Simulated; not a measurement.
**Run report: S, geometry relaxation**

- system: S (R-3m, 1 atom in the cell)
- method: DFT PBE, scalar-relativistic, plane waves, PAW, no spin polarisation

The structure derives from an entry of the Crystallography Open Database.

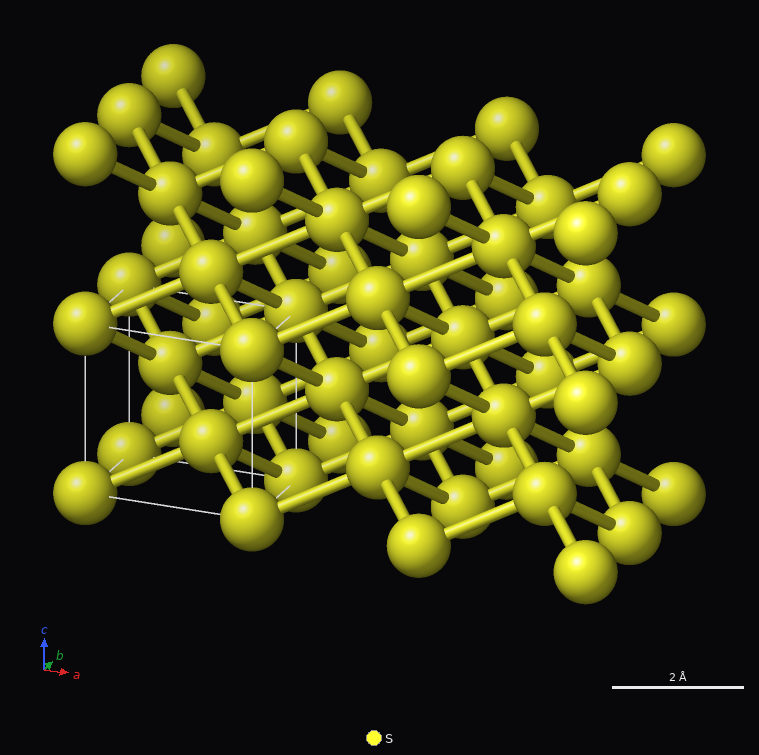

**Figure 1.** The input geometry (ball-and-stick view of the cell 3 times as large as that of the calculation, set on its symmetry axes, repeated 3 × 2 × 2, seen slightly off an axis). Near neighbours in the crystal (not all of them lie inside the picture): S has 6 S at 2.16 Å.

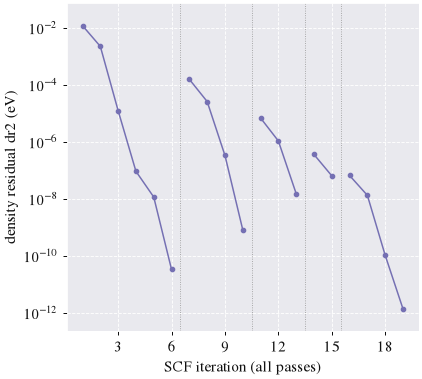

**Figure 2.** Convergence of the self-consistent field: density residual dr2 against the SCF iteration. The dotted lines part the SCF passes of the relaxation: geometry steps, rejected trials and re-solves on a re-selected basis. The 5 passes take 2 to 6 iterations each, 19 in all.

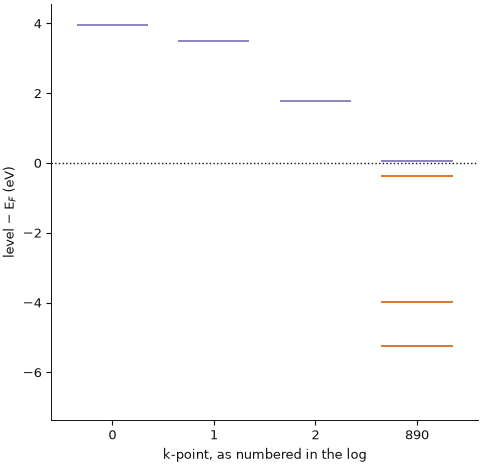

**Figure 3.** Kohn–Sham levels near the Fermi level (dotted) at the few k-points that the log prints; levels within 0.02 eV of each other stand side by side. The system is metallic on the full mesh.

The input that produced these results follows, with the program's output.

### The input
```yaml
crystal:
  lattice:
    - [1.7066209835, 0.9853180843, 0.8808939508]
    - [-1.7066209835, 0.9853180843, 0.8808939508]
    - [0.0, -1.9706361685, 0.8808939508]
  atoms:
    - { symbol: S, position: [0.0, 0.0, 0.0] }
basis:
  ecutwfc: 420
kpoints:
  mp_grid: { grid: [21, 21, 21] }
hamiltonian:
  xc: pbe
scf:
  occupations: { method: fermi_dirac, width: 0.1 }
output:
  forces: true
  stress: true
  eigenvalues: true
relax:
  adjacent_minimum: "off"
  f_tol: 0.002
  max_steps: 60
  cell: { stress_tol: 0.075, p_target: 150.0 }
```

Launched with:
```bash
dft run input.yaml --threads 1 --pin off --max-ram 2560MiB --backend cpu --events-out ev --progress --plain --runs-dir out
```

### Output
```
Engine: dft, x86_64-unknown-linux-gnu
Pseudopotentials: kind: paw
Pseudopotential: S, paw, valence charge 6, recommended cutoff 420 eV (normal), S.paw
Functional definition: PBE
  parameter kappa = 0.804
  parameter beta = 0.06672455060314922
  exchange = pbe_x(kappa = kappa, mu = beta*pi^2/3)
  correlation = pbe_c(beta = beta)
Crystal: 1 atoms, lattice volume = 8.888 Å³
Basis set: ecut = 420 eV, 189 PW (Γ), exchange–correlation on 30×30×30 points (8 copies of the dense FFT grid, shifted against one another)
Bands: 7, of which v1, the nominal top of the filled ones, is band 3 counted from 1 (2 counted from 0)
Symmetry: 12 space group operations
Space group: R-3m (ITA 166), of the structure as read, at distance tolerance 2.1e-5 Å
k-points: 891 of 9261
Non-local potential: S, projectors of the file, l = 0: 2, l = 1: 2, l = 2: 2
PAW form: soft (Blöchl's): semilocal exchange-correlation on the pseudo side does not see the compensation charge
PAW one-centre angular grid: S, 110 points (default); XC on 64 Gauss nodes
Initial density: superposition of atomic densities (neutral atoms: chi_scale 0, normalization atom), corrected by the library's trained network
Initial wavefunctions: pseudopotential atomic-orbital guess
Functional: x = pbe(κ = 0.804, μ = 0.2195149727645171), c = pbe(β = 0.06672455060314922)
SCF iter   1: F=—  HF=-899.126111 eV  |F-HF|=—  |Δ(HF+E_count)|=         —  Δρ=1.93e-2  dr2=1.19e-2  ethr=1.77e-3  ⟨swp⟩=5.5  Hψ=56069  notcnv=0
preconditioner: auto → none  [metal: Δε(μ)=0.005 eV  Ē_g=20.180 eV  σ=0.100 eV  W_gap=0.01  n_scr=0 (ndim 8)  ℏωp=30.5 eV  f_vac=0.000  D(μ)=0.33/eV (n_scr^D=0)]
SCF iter   2: F=—  HF=-899.118855 eV  |F-HF|=—  |Δ(HF+E_count)|=   7.26e-3  Δρ=8.93e-3  dr2=2.23e-3  ethr=1.98e-4  ⟨swp⟩=1.0  Hψ=13365  notcnv=0
SCF iter   3: F=—  HF=-899.119494 eV  |F-HF|=—  |Δ(HF+E_count)|=   6.39e-4  Δρ=7.03e-4  dr2=1.24e-5  ethr=3.72e-5  ⟨swp⟩=1.0  Hψ=6190  notcnv=0
SCF iter   4: F=—  HF=-899.119540 eV  |F-HF|=—  |Δ(HF+E_count)|=   4.57e-5  Δρ=4.54e-5  dr2=9.21e-8  ethr=2.07e-7  ⟨swp⟩=2.2  Hψ=8685  notcnv=0
iter 5 did not close the SCF: its close was put off for the readings that it lacked (scf_convergence_deferred on its scf_iter line)
SCF iter   5: F=-899.119540 eV  HF=-899.119540 eV  |F-HF|=4.70e-10  |Δ(HF+E_count)|=   1.61e-8  Δρ=1.77e-5  dr2=1.15e-8  ethr=1.54e-9  ⟨swp⟩=1.3  Hψ=6559  notcnv=0
SCF iter   6: F=-899.119540 eV  HF=-899.119540 eV  |F-HF|=3.15e-11  |Δ(HF+E_count)|=  4.31e-10  Δρ=1.06e-6  dr2=3.30e-11  ethr=1.92e-10  ⟨swp⟩=1.2  Hψ=18684  notcnv=0
the search or the solves at the SCF's close seem to have found levels that the self-consistency loop had missed (the run counts 1). By its estimate they hold under 1e-12 electrons; where the run keeps them, the occupations were computed again with them
SCF 1 converged in 6 iterations: F = -899.119540 eV  dr2 = 3.30e-11
  greatest PAW one-centre occupation: 0.890 electrons in one spin orbital (limit 2), on the S atom at site 0 (counted from 0), in its partial waves of l = 0
relax step   1: F+E_penalty+E_count = -899.11953973 eV  Δ(F+E_penalty+E_count) = +0.000e0 eV  max|allowed force component| = 0.000e0 eV/Å  Δτ_max = 0.0000 Å  P = +152.397 GPa  Ω = 8.888 Å³  (6 SCF iters, dr2 threshold 1.00e-7 eV, accepted)
Crystal: 1 atoms, lattice volume = 8.953 Å³
Initial density: handed on by an earlier stage of this run
Initial wavefunctions: those handed on with the density
iter 1 solved again at ethr=2.39e-6 eV; its pass at ethr=3.10e-3 eV (dr2=1.43e-4 eV) is discarded
SCF iter   1: F=—  HF=-899.186746 eV  |F-HF|=—  |Δ(HF+E_count)|=         —  Δρ=1.74e-3  dr2=1.56e-4  ethr=2.39e-6  ⟨swp⟩=2.1  Hψ=60390  notcnv=0
preconditioner: auto → none  [metal: Δε(μ)=0.006 eV  Ē_g=20.121 eV  σ=0.100 eV  W_gap=0.01  n_scr=0 (ndim 8)  ℏωp=30.4 eV  f_vac=0.000  D(μ)=0.31/eV (n_scr^D=0)]
SCF iter   2: F=—  HF=-899.186719 eV  |F-HF|=—  |Δ(HF+E_count)|=   2.69e-5  Δρ=7.92e-4  dr2=2.59e-5  ethr=2.39e-6  ⟨swp⟩=1.0  Hψ=6237  notcnv=0
SCF iter   3: F=—  HF=-899.186770 eV  |F-HF|=—  |Δ(HF+E_count)|=   5.14e-5  Δρ=1.06e-4  dr2=3.33e-7  ethr=4.32e-7  ⟨swp⟩=1.0  Hψ=6241  notcnv=0
SCF iter   4: F=-899.186770 eV  HF=-899.186770 eV  |F-HF|=3.51e-10  |Δ(HF+E_count)|=   3.10e-8  Δρ=3.66e-6  dr2=8.17e-10  ethr=1.67e-9  ⟨swp⟩=4.1  Hψ=19660  notcnv=0
SCF 2 converged in 4 iterations: F = -899.186770 eV  dr2 = 8.17e-10
relax step   2: F+E_penalty+E_count = -899.18677038 eV  Δ(F+E_penalty+E_count) = -6.723e-2 eV  max|allowed force component| = 0.000e0 eV/Å  Δτ_max = 0.0000 Å  P = +149.699 GPa  Ω = 8.953 Å³  energy of the carried Pulay correction = -1.589e-5 eV  (4 SCF iters, dr2 threshold 1.00e-7 eV, accepted)
Crystal: 1 atoms, lattice volume = 8.954 Å³
iter 1 solved again at ethr=1.03e-7 eV; its pass at ethr=3.10e-3 eV (dr2=6.18e-6 eV) is discarded
SCF iter   1: F=—  HF=-899.188089 eV  |F-HF|=—  |Δ(HF+E_count)|=         —  Δρ=3.51e-4  dr2=6.85e-6  ethr=1.03e-7  ⟨swp⟩=2.1  Hψ=56696  notcnv=0
preconditioner: auto → none  [metal: Δε(μ)=0.019 eV  Ē_g=20.124 eV  σ=0.100 eV  W_gap=0.05  n_scr=0 (ndim 8)  ℏωp=30.4 eV  f_vac=0.000  D(μ)=0.31/eV (n_scr^D=0)]
SCF iter   2: F=—  HF=-899.188142 eV  |F-HF|=—  |Δ(HF+E_count)|=   5.33e-5  Δρ=1.55e-4  dr2=1.07e-6  ethr=1.03e-7  ⟨swp⟩=1.0  Hψ=6273  notcnv=0
SCF iter   3: F=-899.188142 eV  HF=-899.188142 eV  |F-HF|=1.69e-9  |Δ(HF+E_count)|=   1.44e-7  Δρ=2.18e-5  dr2=1.52e-8  ethr=1.67e-9  ⟨swp⟩=3.2  Hψ=22773  notcnv=0
SCF 3 converged in 3 iterations: F = -899.188142 eV  dr2 = 1.52e-8
relax step   3: F+E_penalty+E_count = -899.18814206 eV  Δ(F+E_penalty+E_count) = -1.372e-3 eV  max|allowed force component| = 0.000e0 eV/Å  Δτ_max = 0.0000 Å  P = +149.819 GPa  Ω = 8.954 Å³  energy of the carried Pulay correction = -1.574e-5 eV  (3 SCF iters, dr2 threshold 1.00e-7 eV, accepted)
Crystal: 1 atoms, lattice volume = 8.952 Å³
iter 1 solved again at ethr=5.69e-9 eV; its pass at ethr=3.10e-3 eV (dr2=3.42e-7 eV) is discarded
SCF iter   1: F=—  HF=-899.186061 eV  |F-HF|=—  |Δ(HF+E_count)|=         —  Δρ=8.51e-5  dr2=3.59e-7  ethr=5.69e-9  ⟨swp⟩=2.3  Hψ=56322  notcnv=0
preconditioner: auto → none  [metal: Δε(μ)=0.038 eV  Ē_g=20.129 eV  σ=0.100 eV  W_gap=0.09  n_scr=0 (ndim 8)  ℏωp=30.4 eV  f_vac=0.000  D(μ)=0.31/eV (n_scr^D=0)]
SCF iter   2: F=-899.186115 eV  HF=-899.186115 eV  |F-HF|=5.16e-9  |Δ(HF+E_count)|=   5.48e-5  Δρ=3.95e-5  dr2=6.41e-8  ethr=1.67e-9  ⟨swp⟩=3.0  Hψ=20686  notcnv=0
SCF 4 converged in 2 iterations: F = -899.186115 eV  dr2 = 6.41e-8
relax step   4: F+E_penalty+E_count = -899.18611545 eV  Δ(F+E_penalty+E_count) = +2.027e-3 eV  max|allowed force component| = 0.000e0 eV/Å  Δτ_max = 0.0000 Å  P = +149.971 GPa  Ω = 8.952 Å³  energy of the carried Pulay correction = -1.504e-5 eV  (2 SCF iters, dr2 threshold 1.00e-7 eV, accepted)
Initial wavefunctions: pseudopotential atomic-orbital guess (no wavefunctions were taken with the density)
iter 1 solved again at ethr=1.23e-7 eV; its pass at ethr=3.10e-3 eV (dr2=7.38e-6 eV) is discarded
SCF iter   1: F=—  HF=-899.186085 eV  |F-HF|=—  |Δ(HF+E_count)|=         —  Δρ=4.11e-5  dr2=6.56e-8  ethr=1.23e-7  ⟨swp⟩=2.4  Hψ=72899  notcnv=0
SCF iter   2: F=—  HF=-899.186140 eV  |F-HF|=—  |Δ(HF+E_count)|=   5.51e-5  Δρ=2.02e-5  dr2=1.32e-8  ethr=1.09e-9  ⟨swp⟩=2.0  Hψ=8431  notcnv=0
SCF iter   3: F=—  HF=-899.186140 eV  |F-HF|=—  |Δ(HF+E_count)|=   5.38e-9  Δρ=1.86e-6  dr2=1.04e-10  ethr=2.20e-10  ⟨swp⟩=1.0  Hψ=6237  notcnv=0
SCF iter   4: F=-899.186140 eV  HF=-899.186140 eV  |F-HF|=2.27e-13  |Δ(HF+E_count)|=  4.32e-11  Δρ=1.96e-7  dr2=1.37e-12  ethr=1.00e-12  ⟨swp⟩=5.0  Hψ=19690  notcnv=0
SCF 5 converged in 4 iterations: F = -899.186140 eV  dr2 = 1.37e-12
relax step   5: F+E_penalty+E_count = -899.18613961 eV  Δ(F+E_penalty+E_count) = -2.416e-5 eV  max|allowed force component| = 0.000e0 eV/Å  Δτ_max = 0.0000 Å  P = +149.975 GPa  Ω = 8.952 Å³  stress off target by 3.33e-2 GPa  SCF on the basis re-selected at this cell (its energy is not comparable with the rows above)  (4 SCF iters)
basis re-selected at this cell: Δ(F+E_penalty+E_count) = -2.416e-5 eV, ΔP = +0.004 GPa vs the last step (what re-selecting the basis moved, of the pressure what is left beyond the Pulay correction that the steps carried, after the strain that the cell walked since its last selection, with what the two solves' SCF thresholds leave and, on support functions, any second-order correction that the steps lacked; it is no measure of the basis error at this ecutwfc). This SCF's stress stands 3.33e-2 GPa from its target on what of the cell is left free (relax.cell.stress_tol is 7.50e-2 GPa) and its largest allowed force component is 0.00e0 eV/Å (relax.f_tol is 2.00e-3 eV/Å): within both
SCF converged after 4 iterations
Free energy (F): -899.186140 eV
Harris-Foulkes:  -899.186140 eV  (|F-HF|=2.27e-13)
Internal energy: -899.176107 eV  (E = F + TS)
E sigma→0 (E₀):  -899.181123 eV
Entropy (-TS):   -0.010033 eV (-10.033 meV/atom)
Fermi energy:    21.273581 eV
--- Per-component energies (eV) ---
  E_band       = 67.129193
  E_kinetic    = 123.012360
  E_local      = 4.805258  (includes V_loc(G=0)·N_el)
  E_nonlocal   = 29.540869
  E_hartree    = 5.154929
  E_xc         = -102.780986
  E_vxc        = -95.163739  (∫ρ·V_xc dr)
  E_paw        = -600.642521  (= ΣΔE_a)
  E_vpaw       = -5.375412  (= ΣTr[D̂ρ^β])
  E_aug_tail   = 0.000001  (compensation charges beyond the density's cutoff)
  E_ewald      = -358.266017
  E_smearing   = -0.010033  (= −TS)
  E_closure    = 0.000000  (closes the sum)
  Σ components = -899.186140   (vs F -899.186140, Δ=0.00e0)
--- Forces (eV/Å), atoms counted from 1 ---
  atom   1  S      0.00000000     0.00000000    -0.00000000
  max |Σ_I F_I| component: 1.60e-35 eV/Å
--- Stress (GPa, compression-positive) ---
      149.966745      -0.000000       0.000000
       -0.000000     149.966745       0.000000
       -0.000000       0.000000     149.991193
  P = ⅓ Tr σ = 149.9749 GPa (1499.749 kbar)
--- Band table (eV; the first three rows and the last of 891) ---
  k-point 0: bands = ["-3.8350", "25.2365", "28.4109", "28.4109", "29.0590", "29.0590", "36.3853"]
  k-point 1: bands = ["-3.7553", "24.7737", "26.8390", "28.0470", "29.4495", "30.9231", "36.4723"]
  k-point 2: bands = ["-3.5165", "23.0489", "26.0180", "27.5403", "30.0125", "32.9653", "36.6242"]
  k-point 890: bands = ["13.0196", "13.5757", "16.0264", "17.2866", "20.9059", "21.3417", "37.3605"]
--- Relaxed structure (4 steps of the walk, 4 accepted, 1 SCFs on fresh bases) ---
  F+E_penalty+E_count = -899.18613961 eV   max|allowed force component| = 0.000e0 eV/Å   (the final SCF, on the basis selected at the relaxed cell)
  cell:  # Å, volume = 8.9521 Å³
    - [1.6965139247817518, 0.9794827711736812, 0.8978867567529641]
    - [-1.6965139247817518, 0.9794827711736812, 0.8978867567529641]
    - [-7.967942748827887e-34, -1.958965542296398, 0.8978867568085601]
  atoms:
    - { symbol: S, position: [0.0, 0.0, 0.0] }
```

### Trajectory as extended XYZ (Å, eV, eV/Å), 5 frames, from step=1 to step=5
```
1
Lattice="1.7066 0.9853 0.8809 -1.7066 0.9853 0.8809 0.0000 -1.9706 0.8809" Properties=species:S:1:pos:R:3:forces:R:3 step=1 energy=-899.11954 pressure_GPa=152.40
S     0.0000    0.0000    0.0000    0.0000   0.0000   0.0000
1
Lattice="1.6989 0.9808 0.8955 -1.6989 0.9808 0.8955 0.0000 -1.9617 0.8955" Properties=species:S:1:pos:R:3:forces:R:3 step=2 energy=-899.18677 pressure_GPa=149.70
S     0.0000    0.0000    0.0000    0.0000   0.0000   0.0000
1
Lattice="1.6969 0.9797 0.8977 -1.6969 0.9797 0.8977 0.0000 -1.9595 0.8977" Properties=species:S:1:pos:R:3:forces:R:3 step=3 energy=-899.18814 pressure_GPa=149.82
S     0.0000    0.0000    0.0000    0.0000   0.0000   0.0000
1
Lattice="1.6965 0.9795 0.8979 -1.6965 0.9795 0.8979 0.0000 -1.9590 0.8979" Properties=species:S:1:pos:R:3:forces:R:3 step=4 energy=-899.18611 pressure_GPa=149.97
S     0.0000    0.0000    0.0000    0.0000   0.0000   0.0000
1
Lattice="1.6965 0.9795 0.8979 -1.6965 0.9795 0.8979 0.0000 -1.9590 0.8979" Properties=species:S:1:pos:R:3:forces:R:3 step=5 energy=-899.18614 pressure_GPa=149.97
S     0.0000    0.0000    0.0000    0.0000   0.0000   0.0000
```

### Key numbers

```json
{"quantity": "outcome", "value": "converged"}
{"quantity": "space group (tolerance 0.01 Å)", "value": "R-3m (166)"}
{"quantity": "electrons treated", "value": "6"}
{"quantity": "free energy", "value": "−899.1861 eV"}
{"quantity": "Fermi energy", "value": "21.274 eV"}
{"quantity": "gap on the k-point mesh", "value": "none (metallic)"}
{"quantity": "pressure", "value": "149.97 GPa"}
{"quantity": "final volume", "value": "8.95 Å³"}
{"quantity": "largest force (length of the vector) at the end", "value": "under 0.001 eV/Å"}
{"quantity": "final cell", "value": "a = 2.155 Å, b = 2.155 Å, c = 2.155 Å, α = 103.86°, β = 103.86°, γ = 103.86°"}
{"quantity": "hardware", "value": "1 thread of Intel Xeon (Sapphire Rapids), 64 GiB of memory available, shared host"}
{"quantity": "wall time", "value": "21 s"}
{"quantity": "peak memory", "value": "0.41 GiB"}
```

### Remarks

The cell was relaxed to the target pressure of the input; what is minimised is then the enthalpy E + pV.
